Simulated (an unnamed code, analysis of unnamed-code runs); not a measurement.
# N_C (0) in a 54-atom cell of SiC (F-43m), part 2 of 2

One charge state (0) of a substitutional impurity in SiC (F-43m), run in a cell of 54 host atoms with 1 C taken out and 1 N put in.

unnamed code; plane-wave PAW DFT, PBE; relaxation and single points of a defect supercell.

So far: The structure; Geometry, PBE.

## (3) Single point

Level of this step: plane-wave PAW DFT, PBE; single point of a neutral defect supercell on the structure relaxed with PBE; PAW set soft_1 (unnamed code).

Defect states can disperse in a cell of this size, so the energy is taken again at a 2×2×2 shifted mesh, on the relaxed structure. This run also reports how far each state near the gap is spread, and the spin density at the nuclei.

The sampling is now a 2×2×2 shifted mesh.

Contents of q0_M1.point/input.yaml:

```yaml
crystal:
  checkpoint: "../q0_M1.relax_smeared.run"
  host: checkpoint
basis:
  ecutwfc: 420
  xc_grid: 2
hamiltonian:
  xc: pbe
  pseudopotentials: { kind: paw, paw: { folder: soft_1 } }
kpoints:
  mp_grid: { grid: [2, 2, 2], shift: [0.5, 0.5, 0.5] }
magnetization:
  spin_polarized: true
  initial_magnetization: 1
  spin_locking: { lock_magnetization: hard }
scf:
  occupations: { method: fermi_dirac, width: 0.01 }
  max_iter: 80
output:
  forces: true
  eigenvalues: true
  charged_corrections:
    epsilon: 7.06
    static_epsilon: 10.43
    defect_position: [0.416667, 0.416667, 0.416667]
  eigenstates: { localisation: true }
  populations: true
  efg: {}
  band_densities: [{ bands: [v1, v1] }, { bands: [c1, c1] }]
  write_density: true
  write_potential: true
  volumetric_format: npy
checkpoint:
  read: "../q0_M1.relax_smeared.run"
  write: "../q0_M1.point.run"
  compress: false
  write_wavefunctions: false
  write_every: 100000
```

Run with:

```bash
$ dft run input.yaml --threads 4 --pin off --max-ram 7536MiB --backend cpu --events-out ev --progress --plain --runs-dir out
```

Numbers of over 12 decimals in the logs are rounded to 6 here.

The program printed:

```text
[...]
crystal.checkpoint: the structure is that of <dir>, a `relax` run, at its step 5: its result, under pbe at a charge of 0 e; 54 atoms read, 0 with a starting moment; crystal.structure_sha256 for this input is
[...]
Crystal: 54 atoms, lattice volume = 566.950 Å³
Basis set: ecut = 420 eV, 11017 PW (Γ), exchange–correlation on 128×128×128 points (8 copies of the dense FFT grid, shifted against one another)
Bands: 163, of which v1, the nominal top of the filled ones, is band 109 counted from 1 (108 counted from 0)
Symmetry: 1 space group operations
[...]
k-points: 4 of 8 (time reversal used)
[...]
Starting moments: Σ|m| = 1 μB on 54 of 54 sites; this step starts from the density that it was given
[...]
SCF iter   9: F=-24086.873183 eV  HF=-24086.873183 eV  |F-HF|=2.15e-10  |Δ(HF+E_count)|=   3.18e-9  Δρ=1.67e-7 (↑1.57e-7 ↓1.67e-7)  dr2=5.56e-10  dr2_m=1.60e-11  M=1.000 μB ∫|m|=1.040 μB  ethr=1.09e-11  ⟨swp⟩=8.1  Hψ=6246  notcnv=0
SCF 1 converged in 9 iterations: F = -24086.873183 eV  dr2 = 5.56e-10
[...]
SCF converged after 9 iterations
Stability checked in part: among states of this total moment the steps that led to this state did not find it unstable. No probe was made; neither looks for a lower state of another moment (fixed_total_moment; see scf.lower_state_search)
Magnetization: 1.0000 μB (109.0000 up, 108.0000 down)
Absolute magnetization: 1.0447 μB (∫|ρ↑−ρ↓|, with the PAW one-centre terms)
[...]
Per-site moments (μB) at R_I (Å): [(0.00318575, 0.780555), (0.00255935, 0.781008), (0.0044875, 0.781056), [... 51 left out ...]
Free energy (F): -24086.873183 eV
[...]
Internal energy: -24086.873183 eV  (E = F + TS)
E sigma→0 (E₀):  -24086.873183 eV
Entropy (-TS):   -0.000000 eV (-0.000 meV/atom)
Fermi energy:    11.264662 (↑ 11.548529, ↓ 10.144708) eV
[...]
--- Forces (eV/Å), atoms counted from 1 ---
  atom   1  Si     0.13048360     0.13647300     0.14196706
  atom   2  C      0.00514316     0.00474477     0.00455870
  [... 7 atoms left out ...]
  atom  10  C      0.10415597     0.01916579     0.02361982
  [... 5 atoms left out ...]
  atom  16  C     -0.01608159     0.03669021    -0.07178058
  [... 9 atoms left out ...]
  atom  26  C      0.02277950     0.02167127     0.10765162
  atom  27  Si     0.06121685     0.07134879     0.06805925
  atom  28  N     -0.00067594     0.00012406    -0.00047821
  atom  29  Si    -0.09417305    -0.09815707     0.04782381
  [... 2 atoms left out ...]
  atom  32  C     -0.07285522     0.03693893    -0.01771882
  atom  33  Si    -0.08898551     0.04099220    -0.09235944
  atom  34  C     -0.00569965     0.11211577    -0.00732402
  [... 10 atoms left out ...]
  atom  45  Si     0.04101451    -0.10047333    -0.09840929
  [... 9 atoms left out ...]
  max |Σ_I F_I| component: 6.71e-7 eV/Å
--- PAW observables at the nuclei: V_zz in 10²¹ V/m², potentials from the cell's mean, atoms counted from 1 ---
  [... 18 lines on atoms farther from the defect left out ...]
  atom  10  C  V_zz =    +0.333797   η = 0.5221   by run symmetry: allowed
            electrostatic potential = -418.277768 V   contact ρ = 867.855108 e/Å³   contact ρ_s (e/Å³): all electrons +0.107466, valence +0.102640
  [... 10 lines on atoms farther from the defect left out ...]
  atom  16  C  V_zz =    +0.309496   η = 0.4847   by run symmetry: allowed
[...]
atom  26  C  V_zz =    +0.332417   η = 0.5453   by run symmetry: allowed
[...]
atom  27  Si V_zz =    +5.424305   η = 0.0030   by run symmetry: allowed
[...]
atom  28  N  V_zz =    +0.035863   η = 0.1160   by run symmetry: allowed
[...]
atom  29  Si V_zz =    +5.371024   η = 0.0118   by run symmetry: allowed
[...]
atom  32  C  V_zz =    +0.308651   η = 0.5048   by run symmetry: allowed
[...]
atom  33  Si V_zz =    +5.355800   η = 0.0117   by run symmetry: allowed
[...]
atom  34  C  V_zz =    +0.329580   η = 0.5314   by run symmetry: allowed
[...]
atom  45  Si V_zz =    +5.365692   η = 0.0091   by run symmetry: allowed
[...]
--- Band table (eV; the first three rows and the last of 8) ---
[...]
[... further k-points left out ...]
--- Löwdin populations: 54 sites ---
  site symbol       q [e]    m [muB]
     0     Si      3.0112     0.0185
     1      C      4.9217     0.0097
  [... 7 atoms left out ...]
     9      C      4.9201     0.0053
  [... 5 atoms left out ...]
    15      C      4.9186     0.0031
  [... 9 atoms left out ...]
    25      C      4.9201     0.0052
    26     Si      2.9617     0.0403
    27      N      5.7778     0.0296
    28     Si      2.9642     0.0437
  [... 2 atoms left out ...]
    31      C      4.9186     0.0031
    32     Si      2.9641     0.0436
    33      C      4.9208     0.0062
  [... 10 atoms left out ...]
    44     Si      2.9640     0.0437
  [... 9 atoms left out ...]
  spilling = 0.009984 (of n_electrons = 217.000000)
--- Band densities, each state counted as filled ---
  window                                       electrons  max residual (eV)  cut levels
  bands: [v1, v1]                    1.000000 + 1.000000             2.7e-4           0
  bands: [c1, c1]                    1.000000 + 1.000000             3.0e-4           0
```

Wall time 72 s (4 threads of Arm Neoverse V1, shared host); peak memory 2.1 GiB; 4.6 min of CPU time.

Under PBE at a 2×2×2 shifted mesh the largest force component on this structure is 0.28 eV/Å, so it isn't at rest in these settings.

States next to the filling edge at the first k-point, on the run's own zero (eigenstates.tsv). The participation number counts the atoms that a state is spread over, of 54; bands count from 0.

```csv
spin,band,energy (eV),occupation,participation,largest share on,share
down,102,8.481,1.00,38.0,C16,0.04
down,103,8.558,1.00,35.2,C2,0.05
down,104,8.654,1.00,40.7,C6,0.04
down,105,8.654,1.00,40.7,C14,0.04
down,106,9.165,1.00,36.5,C4,0.04
down,107,9.165,1.00,36.5,C50,0.04
down,108,11.539,0.00,41.7,Si45,0.05
down,109,11.804,0.00,50.0,Si29,0.03
down,110,11.806,0.00,50.0,Si45,0.03
down,111,12.341,0.00,46.5,Si29,0.04
down,112,12.506,0.00,51.3,Si29,0.03
up,103,8.546,1.00,35.1,C2,0.05
up,104,8.648,1.00,40.7,C6,0.04
up,105,8.648,1.00,40.7,C14,0.04
up,106,9.159,1.00,36.5,C4,0.04
up,107,9.159,1.00,36.5,C50,0.04
up,108,11.401,1.00,41.4,Si45,0.05
up,109,11.702,0.00,50.0,Si29,0.03
up,110,11.704,0.00,50.0,Si45,0.03
up,111,12.238,0.00,46.6,Si29,0.04
up,112,12.416,0.00,51.0,Si29,0.03
up,113,12.418,0.00,51.0,Si45,0.03
```

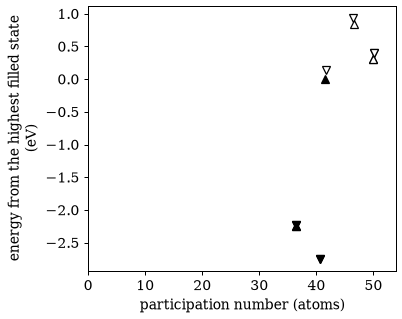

States next to the filling edge at the first k-point: energy against spread. Filled marks are occupied, open marks empty; triangles up and down are the spins.

Valence electrons by atom (Löwdin), nearest atoms first, with the excess over far atoms of the same element, which can also hold differences between inequivalent host sites (the log counts sites from 0):

```csv
atom,distance from the centre (Å),electrons,excess
N28,0.01,5.778,-
Si33,1.93,2.964,-0.048
Si27,1.94,2.962,-0.050
Si45,1.94,2.964,-0.048
Si29,1.94,2.964,-0.048
C32,3.08,4.919,-0.002
C16,3.08,4.919,-0.002
C34,3.08,4.921,0.001
```

The atoms' spheres hold 0.15 of the 1 μB, none over 0.02 μB.

Isotropic hyperfine couplings from the contact spin densities (Fermi contact term with core polarisation, no dipolar part), the largest:

```csv
atom,isotope,distance from the centre (Å),contact spin density (e/Å³),A (MHz)
N28,14N,0.01,0.819,39.2
C54,13C,5.36,0.139,23.1
C2,13C,5.36,0.135,22.5
C42,13C,4.38,0.109,18.2
C38,13C,4.38,0.109,18.2
C34,13C,3.08,0.109,18.1
C50,13C,4.37,0.109,18.1
C6,13C,4.38,0.109,18.1
C30,13C,3.09,0.109,18.1
C14,13C,4.37,0.109,18.1
```

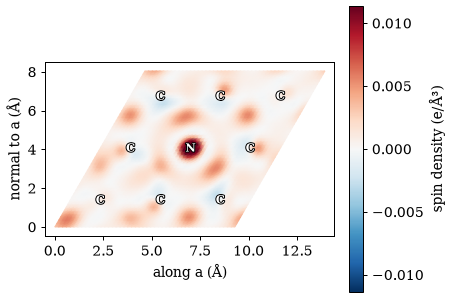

Spin density in the ac plane at fractional y = 0.417, through the centre, with atoms of C and N within 0.45 Å of it.

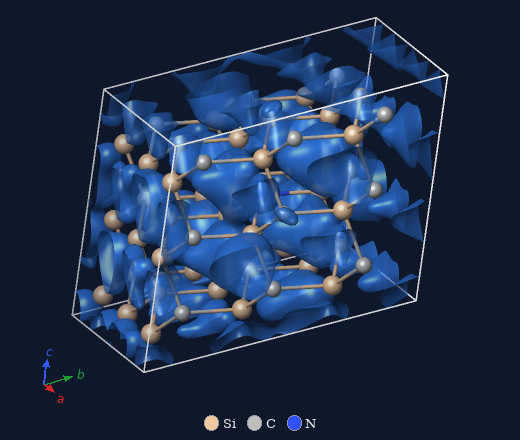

Surface of spin density = 0.0035 e/Å³, which holds about 50 % of the integral of its size.

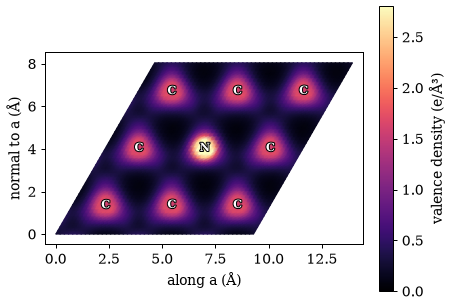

Valence density in the ac plane at fractional y = 0.417, through the centre, with atoms of C and N within 0.45 Å of it. It is the smooth field of the valence electrons, not physical close to the nuclei.

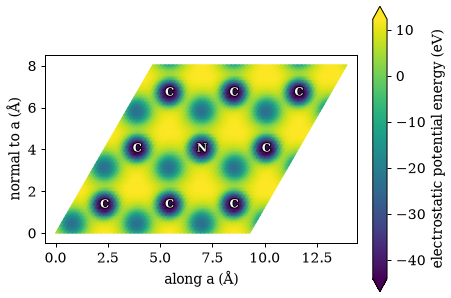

Electrostatic potential energy in the ac plane at fractional y = 0.417, through the centre, with atoms of C and N within 0.45 Å of it. With pseudopotentials it is smooth inside the atoms' cores, unlike the true potential.

From the caveats of place-levels on the PBE run of this state at a 2×2×2 shifted mesh, each cut to its opening words:

- charge 0 (1 μB): a band-filling correction moves a carrier to the host's band edge, which changes its energy by -0.221 eV
- charge 0 (1 μB): its alignment with the host at atomic sites is doubtful: the mean over the far sites moves by -0.1613 eV from their farther parts to their nearer, more than [...]
- charge 0 (1 μB): its displacements don't fall off away from the defect: farther atoms stand 0.012 Å off the host's places
- charge 0 (1 μB): its moments are held at its close (magnetization.spin_locking), by a field of 0.137 eV a Bohr magneton, and its energy and levels are of the state that this [...]

## (4) Results

```json
{
 "charge": "0",
 "total moment": "1.00 μB, locked in the input",
 "energy gained in the first finished relaxation of this state as set up": "1.80 eV, from the randomly displaced start",
 "largest displacement from the ideal sites": "0.04 Å",
 "neighbours of N28": "Si 1.93, Si 1.93, Si 1.93, Si 1.93, C 3.09, C 3.09, C 3.09, C 3.09, C 3.09, C 3.09, C 3.09, C 3.09, C 3.09, C 3.09 Å",
 "move of N28 off its site": "0.00 Å",
 "states at the filling edge": "highest filled above lowest empty"
}
```

What this shows: At charge 0 the cell relaxes by 1.80 eV from its start (a figure that depends in part on that start) in its first finished relaxation; after the last one (PBE) atoms stand up to 0.04 Å from the ideal sites. place-levels (PBE) holds charge 0 at 1 μB, and puts (+1/0) at 1.46 eV (with band filling) above the valence top, with a gap of 1.37 eV. The energy fell by 1.796 eV from the randomly displaced start; against the sites as typed, Si29 ends farthest off, by 0.04 Å, once the mean shift is taken out. Under PBE at a 2×2×2 shifted mesh, the highest filled level lies above the lowest empty one, over k-points or spin channels, under a smearing of 0.01 eV. Under PBE at a 2×2×2 shifted mesh, the place-levels run that reads this state adds a band-filling term of -0.22 eV, which it does where it finds carriers beyond a band edge of the host. Under PBE the spin or a carrier reads as spread out; as far as it is, those hyperfine couplings shrink as the cell grows and aren't those of a centre alone. What this leaves open: PBE makes the gap too small and tends to spread out bound carriers; force components of up to 0.28 eV/Å remain in a run at the final settings.

[Logs are printed without paths, hosts, clocks, repeated set-up lines and the standing remarks that a program may print on its own settings, such as how far it seeks lower states.]

[Hosts, paths, dates, database ids (printed as entryN), source tags and the programs' standing remarks are cut or masked in the printed files.]

[A defect's name tells the site on which it was built; relaxed atoms can leave that site.]

[For some hosts the program warned that the k-mesh of the response run may be too coarse for force constants and the static dielectric constant; such warnings are not shown here.]
